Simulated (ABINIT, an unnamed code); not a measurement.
## CaSe (Fm-3m): a worked LO-TO splitting

Wanted: the LO mode of CaSe (Fm-3m) from the TO mode and the field response.

Method: DFT LDA, scalar-relativistic, plane waves, PseudoDojo norm-conserving pseudopotentials, in ABINIT 10.8.3.

The database entry behind the starting cell differs from later determinations by our own check (0.1 to 0.3 % short, probably kX units), so it need not match the best structure at ambient conditions.

**1. The relaxed structure**

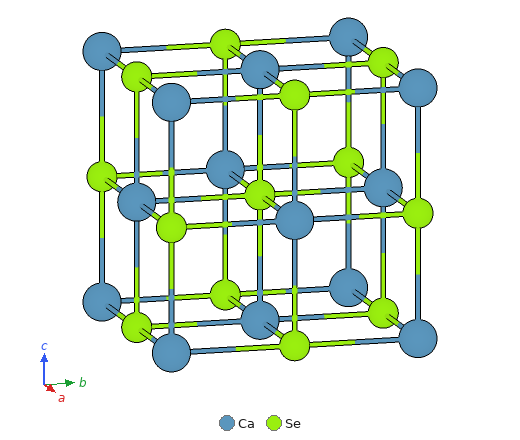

Start, viewed slightly off an axis; calcium blue, selenium green. This picture shows the conventional cell, with its axes. Some periodic images of atoms are drawn too.

This is the cell after its relaxation at this level of theory, not the database cell from which that began.

**2. What the response run gave**

A linear-response run on the relaxed cell, with the response to an electric field; only its zone-centre results are used. Cutoff 39 Ha, k mesh 6×6×6 with shifts.

Numbers of over 12 decimals in the logs are rounded to 6 here.

The log of the run:

```text
[banners, grids, parts of the stress and lines that vanish by symmetry left out]
- input  file    -> dfpt_gamma.abi
- output file    -> dfpt_gamma.abo
- root for input  files -> dfpt_gammai
[...]
DATASET    1 : space group Fm -3 m (#225); Bravais cF (face-center cubic)
[...]
nfft =       91125          nkpt =         432
[...]
DATASET    2 : space group Fm -3 m (#225); Bravais cF (face-center cubic)
[...]
nfft =       91125          nkpt =         432
[...]
DATASET    3 : space group Fm -3 m (#225); Bravais cF (face-center cubic)
[...]
mpw =        3822          nfft =       91125          nkpt =         432
[...]
== DATASET  1 ==================================================================
[...]
cutoff_energies: {ecut:  39.0, pawecutdg:  -1.0, }
[...]
- 34.00000  16.00000  180309                  znucl, zion, pspdat
[...]
Perturbation : derivative vs k along direction   1
[...]
-ETOT  1  -48.665423043961     -4.867E+01 2.968E-01 0.000E+00
 ETOT  2  -48.942583751415     -2.772E-01 3.535E-02 0.000E+00
 ETOT  3  -48.955405604130     -1.282E-02 3.955E-03 0.000E+00
 ETOT  4  -48.956350583255     -9.450E-04 3.385E-04 0.000E+00
 ETOT  5  -48.956430124560     -7.954E-05 6.948E-05 0.000E+00
[...]
At SCF step   24   max residual=  9.99E-21 < tolwfr=  1.00E-20 =>converged.
[...]
Perturbation : derivative vs k along direction   2
[...]
-ETOT  1  -48.665423043731     -4.867E+01 2.968E-01 0.000E+00
[...]
At SCF step   24   max residual=  9.99E-21 < tolwfr=  1.00E-20 =>converged.
[...]
Perturbation : derivative vs k along direction   3
[...]
-ETOT  1  -48.665423043501     -4.867E+01 2.968E-01 0.000E+00
[...]
At SCF step   24   max residual=  9.99E-21 < tolwfr=  1.00E-20 =>converged.
[...]
1        1       1.1878744804    0.0000000000
     1        2       0.5939372402    0.0000000000
     1        3       0.5939372402    0.0000000000
     2        1       0.5939372402    0.0000000000
     2        2       1.1878744804   -0.0000000000
     2        3       0.5939372402   -0.0000000000
     3        1       0.5939372402    0.0000000000
     3        2       0.5939372402   -0.0000000000
     3        3       1.1878744804    0.0000000000
[...]
== DATASET  2 ==================================================================
[...]
cutoff_energies: {ecut:  39.0, pawecutdg:  -1.0, }
[...]
Perturbation : displacement of atom   1   along direction   1
[...]
1    4   1    4         6.0094449515        -0.0000000000
   1    4   2    4        -0.0000000000        -0.0000000000
   1    4   3    4        -0.0000000000        -0.0000000000
   2    4   1    4        -0.0000000000        -0.0000000000
   2    4   2    4         6.0094449515        -0.0000000000
   2    4   3    4        -0.0000000000        -0.0000000000
   3    4   1    4        -0.0000000000        -0.0000000000
   3    4   2    4        -0.0000000000        -0.0000000000
   3    4   3    4         6.0094449515        -0.0000000000
  Effective charges, in cartesian coordinates,
[...]
1    1   1    4         2.3504800666         0.0000000000
   2    1   1    4        -0.0000000000         0.0000000000
   3    1   1    4         0.0000000000         0.0000000000
   1    2   1    4        -2.3486353470         0.0000000000
   2    2   1    4         0.0000000000         0.0000000000
[...]
Effective charges, in cartesian coordinates,
[...]
2    4   1    2        -0.0000000000         0.0000000000
   3    4   1    2        -0.0000000000         0.0000000000
   1    4   2    2         0.0000000000         0.0000000000
   2    4   2    2        -2.3486346857         0.0000000000
   3    4   2    2         0.0000000000         0.0000000000
   1    4   3    2        -0.0000000000         0.0000000000
   2    4   3    2         0.0000000000         0.0000000000
   3    4   3    2        -2.3486346857         0.0000000000
  Phonon wavevector (reduced coordinates) :  0.00000  0.00000  0.00000
 Phonon energies in Hartree :
[...]
Phonon frequencies in cm-1    :
-  1.006670E+00  1.006670E+00  1.006670E+00  1.916604E+02  1.916604E+02
-  1.916604E+02
  Phonon at Gamma, with non-analyticity in the
[...]
Phonon energies in Hartree :
[...]
Phonon frequencies in cm-1    :
-  1.006670E+00  1.006670E+00  1.007681E+00  1.916604E+02  1.916604E+02
-  2.679323E+02
  Phonon at Gamma, with non-analyticity in the
[...]
Phonon energies in Hartree :
[...]
Phonon frequencies in cm-1    :
-  1.006670E+00  1.006670E+00  1.007681E+00  1.916604E+02  1.916604E+02
-  2.679323E+02
  Phonon at Gamma, with non-analyticity in the
[...]
Phonon energies in Hartree :
[...]
Phonon frequencies in cm-1    :
-  1.006670E+00  1.006670E+00  1.007680E+00  1.916604E+02  1.916604E+02
-  2.679323E+02
[...]
== DATASET  3 ==================================================================
[...]
cutoff_energies: {ecut:  39.0, pawecutdg:  -1.0, }
[...]
1          1       -0.000000000       -0.000000000       -0.000000000
[...]
1          2       -0.000000000       -0.000000000       -0.000000000
[...]
1          3       -0.000000000       -0.000000000       -0.000000000
[...]
2          1       -0.000000000       -0.000000000       -0.000000000
[...]
2          2       -0.000000000       -0.000000000       -0.000000000
[...]
2          3       -0.000000000       -0.000000000       -0.000000000
[...]
strten2     0.0000000000E+00  0.0000000000E+00  0.0000000000E+00
           strten3     0.0000000000E+00  0.0000000000E+00  0.0000000000E+00
================================================================================
```

| quantity | value |
| --- | --- |
| cell volume Ω (Å³) | 48.518 |
| mass of Ca (u) | 40.078 |
| mass of Se (u) | 78.971 |
| Born charge of Ca, raw (e) | 2.350 |
| Born charge of Se, raw (e) | -2.349 |
| ε∞ | 6.009 |
| ω(TO) after the sum rule (cm⁻¹) | 191.7 |

**3. The calculation**

The charges must sum to zero over the cell; taking off their mean, 0.001 e, leaves Z* = 2.350 e on Ca. In the polar mode Ca moves against Se, so the reduced mass is μ = 40.08 × 78.97 / 119.05 = 26.586 u.

A longitudinal wave builds up a field that adds to the restoring force: ω(LO)² = ω(TO)² + 4π Z*² / (μ Ω ε∞), in Hartree atomic units. With μ = 48463 electron masses and Ω = 327.42 bohr³ the second term is 7.2751e-07 Ha², or 35043 cm⁻² (1 Ha = 219474.6 cm⁻¹).

So ω(LO) = √(36734 + 35043) = 267.9 cm⁻¹, and by the Lyddane-Sachs-Teller relation ε₀ = ε∞ (ω(LO)/ω(TO))² = 11.74.

**4. Check against the program**

The analysis program adds the same non-analytic term to the full matrix.

The log of the run:

```text
[banners, grids, parts of the stress and lines that vanish by symmetry left out]
-outvars_anaddb: echo values of input variables ----------------------

 Flags :
[...]
Dielectric Tensor and Effective Charges
[...]
Effective charge tensors after
[...]
1          1       -0.000000000       -0.000000000       -0.000000000
[...]
1          2       -0.000000000       -0.000000000       -0.000000000
[...]
1          3       -0.000000000       -0.000000000       -0.000000000
[...]
2          1       -0.000000000       -0.000000000       -0.000000000
[...]
2          2       -0.000000000       -0.000000000       -0.000000000
[...]
2          3       -0.000000000       -0.000000000       -0.000000000
[...]
Phonon wavevector (reduced coordinates) :  0.00000  0.00000  0.00000
 Phonon energies in Hartree :
[...]
Phonon energies in meV     :
-  0.000000E+00  0.000000E+00  0.000000E+00  2.376226E+01  2.376226E+01
-  2.376226E+01
 Phonon frequencies in cm-1    :
-  0.000000E+00  0.000000E+00  0.000000E+00  1.916556E+02  1.916556E+02
-  1.916556E+02
 Phonon frequencies in Thz     :
-  0.000000E+00  0.000000E+00  0.000000E+00  5.745690E+00  5.745690E+00
-  5.745690E+00
 Phonon energies in Kelvin  :
-  0.000000E+00  0.000000E+00  0.000000E+00  2.757496E+02  2.757496E+02
-  2.757496E+02
[...]
-  1  0.00000000E+00  0.00000000E+00 -2.14672299E-03
-     0.00000000E+00  0.00000000E+00  0.00000000E+00
-  2  0.00000000E+00  0.00000000E+00 -2.14673142E-03
-     0.00000000E+00  0.00000000E+00  0.00000000E+00
[...]
-  1  0.00000000E+00 -2.14672299E-03  0.00000000E+00
-     0.00000000E+00  0.00000000E+00  0.00000000E+00
-  2  0.00000000E+00 -2.14673142E-03  0.00000000E+00
-     0.00000000E+00  0.00000000E+00  0.00000000E+00
[...]
-  1  2.14672299E-03  0.00000000E+00  0.00000000E+00
-     0.00000000E+00  0.00000000E+00  0.00000000E+00
-  2  2.14673142E-03  0.00000000E+00  0.00000000E+00
-     0.00000000E+00  0.00000000E+00  0.00000000E+00
[...]
-  1  0.00000000E+00  1.63137153E-07  3.01320210E-03
-     0.00000000E+00  0.00000000E+00  0.00000000E+00
-  2  0.00000000E+00  0.00000000E+00 -1.52941539E-03
-     0.00000000E+00  0.00000000E+00  0.00000000E+00
[...]
-  1  0.00000000E+00  3.01320210E-03 -1.63137369E-07
-     0.00000000E+00  0.00000000E+00  0.00000000E+00
-  2  0.00000000E+00 -1.52941539E-03  0.00000000E+00
-     0.00000000E+00  0.00000000E+00  0.00000000E+00
[...]
-  1  3.01320210E-03  0.00000000E+00  0.00000000E+00
-     0.00000000E+00  0.00000000E+00  0.00000000E+00
-  2 -1.52941540E-03  0.00000000E+00  0.00000000E+00
[...]
-  3.321687E+01
 Phonon frequencies in cm-1    :
-  0.000000E+00  0.000000E+00  0.000000E+00  1.916556E+02  1.916556E+02
-  2.679121E+02
 Phonon frequencies in Thz     :
-  0.000000E+00  0.000000E+00  0.000000E+00  5.745690E+00  5.745690E+00
-  8.031804E+00
 Phonon energies in Kelvin  :
-  0.000000E+00  0.000000E+00  0.000000E+00  2.757496E+02  2.757496E+02
-  3.854658E+02
[...]
-  1  0.00000000E+00  0.00000000E+00 -2.14672299E-03
[...]
-  2  0.00000000E+00  0.00000000E+00 -2.14673142E-03
[...]
Phonon at Gamma, with non-analyticity in the
[...]
Phonon energies in Hartree :
[...]
Phonon energies in meV     :
-  0.000000E+00  0.000000E+00  0.000000E+00  2.376226E+01  2.376226E+01
-  3.321687E+01
 Phonon frequencies in cm-1    :
-  0.000000E+00  0.000000E+00  0.000000E+00  1.916556E+02  1.916556E+02
-  2.679121E+02
 Phonon frequencies in Thz     :
-  0.000000E+00  0.000000E+00  0.000000E+00  5.745690E+00  5.745690E+00
-  8.031804E+00
 Phonon energies in Kelvin  :
-  0.000000E+00  0.000000E+00  0.000000E+00  2.757496E+02  2.757496E+02
-  3.854658E+02
[...]
Phonon at Gamma, with non-analyticity in the
[...]
Phonon energies in Hartree :
[...]
Phonon energies in meV     :
-  0.000000E+00  0.000000E+00  0.000000E+00  2.376226E+01  2.376226E+01
-  3.321687E+01
 Phonon frequencies in cm-1    :
-  0.000000E+00  0.000000E+00  0.000000E+00  1.916556E+02  1.916556E+02
-  2.679121E+02
 Phonon frequencies in Thz     :
-  0.000000E+00  0.000000E+00  0.000000E+00  5.745690E+00  5.745690E+00
-  8.031804E+00
 Phonon energies in Kelvin  :
-  0.000000E+00  0.000000E+00  0.000000E+00  2.757496E+02  2.757496E+02
-  3.854658E+02
[...]
-  1  1.98404354E-04 -2.09353620E-03 -4.31469652E-04
[...]
-  2  1.98406620E-04 -2.09354294E-03 -4.31469860E-04
[...]
-  1  2.13540803E-03  1.74799165E-04  1.33800118E-04
[...]
-  2  2.13541485E-03  1.74798289E-04  1.33799082E-04
[...]
-  1  3.68822966E-04  1.92216647E-03 -2.29098944E-03
[...]
-  2 -1.87204012E-04 -9.75636845E-04  1.16284086E-03
[...]
-  1  2.43246670E-03 -1.53564341E-03 -8.96823290E-04
[...]
-  2 -1.23465068E-03  7.79448769E-04  4.55201909E-04
[...]
-         0.000000000       0.000000000       0.000000000
-         0.000000000       0.000000000       0.000000000
[...]
-         0.000000000       0.000000000       0.000000000
-         0.000000000       0.000000000       0.000000000
-         0.000000000       0.000000000       0.000000000
[...]
-         0.000000000       0.000000000       0.000000000
-         0.000000000       0.000000000       0.000000000
-         0.000000000       0.000000000       0.000000000
[...]
Direction                     Dielectric constant
[...]
0.00000   0.00000   1.00000     11.74292213
   1.00000   1.00000   1.00000     11.74292213
-
```

| quantity | by hand | program |
| --- | --- | --- |
| ω(LO) (cm⁻¹) | 267.9 | 267.9 |
| ε₀ | 11.74 | 11.74 |

**5. What came out**

```yaml
to_mode: 191.7 cm⁻¹
lo_mode: 267.9 cm⁻¹
static_dielectric_constant: 11.74
```

**Reading.** The LO mode of CaSe (Fm-3m) lies at 268 cm⁻¹, 76 cm⁻¹ above the TO mode; the formula meets the program within 0.1 cm⁻¹, as it must for a cubic crystal with one polar mode. ω(LO)² − ω(TO)² goes with Z*²/ε∞: an error of 5 % in ε∞ would move the LO mode by 3.1 cm⁻¹, and semilocal functionals tend to overestimate ε∞. These are harmonic values at zero temperature, at the volume of this functional, for the structure held cubic; stability elsewhere in the zone is no part of this calculation.

Measured cost of this study's runs, whether or not they are used above (ABINIT, LDA, CaSe, 2 atoms, k-mesh 6×6×6, cutoff 39 Ha), on shared hosts:

| run | hardware | wall time |
| --- | --- | --- |
| single point | 8 MPI ranks of Arm Neoverse V2 | 15 s |
| zone-centre linear response | 8 MPI ranks of Arm Neoverse V2 | 19 min |
| zone-centre analysis | 1 thread of Arm Neoverse V2 | 0.91 s |

Each time is that of one step. Some steps read the files of earlier runs, which need not all be listed here.

[Host names and launcher messages were left out of these logs when they were recorded.]

[Logs are printed without paths, hosts, clocks, repeated set-up lines and the standing remarks that a program may print on its own settings, such as how far it seeks lower states.]

[Hosts, paths, dates, database ids (printed as entryN), source tags and the programs' standing remarks are cut or masked in the printed files.]
